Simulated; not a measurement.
# Bands of MgH₂O₂ along high-symmetry lines

A single layer of MgH₂O₂ with a hexagonal cell, 4.0 Å from its lowest to its highest nuclei, a = 3.185 Å in the plane. The bands below were calculated with the PBE functional (a plane-wave cutoff of 420 eV and 10 × 10 × 1 k-points). Zero is the top of the valence band.

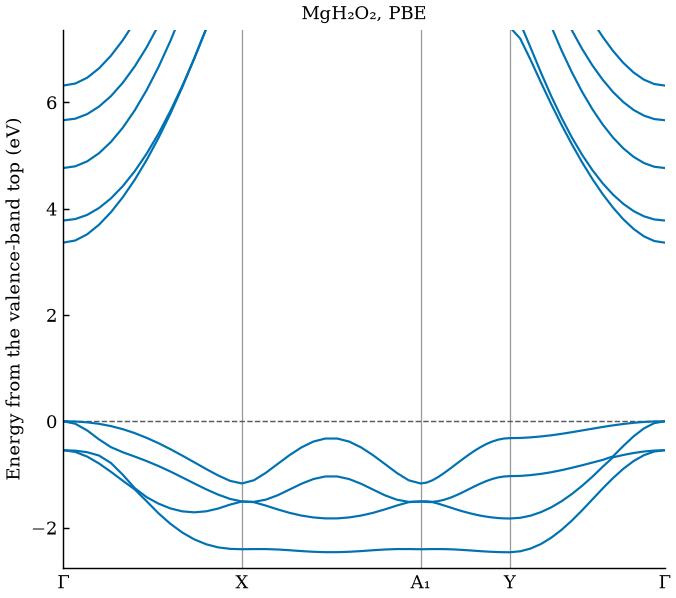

## Read from the plot

1. Where on the path is the highest filled state?
2. Where does the lowest empty state lie?
3. Is the gap on this path direct, and how large is it?

## Answers

1. At Γ.
2. At Γ.
3. Direct, 3.36 eV.

PBE as a rule gives too small a gap, so the measured one is probably larger.

Cost of the run (SCF and bands, PBE, MgH2O2, 5 atoms, k-mesh 10×10×1, cutoff 420 eV): 1.3 s of wall time on 4 threads of AMD EPYC 9R45 (Zen 5), shared host.
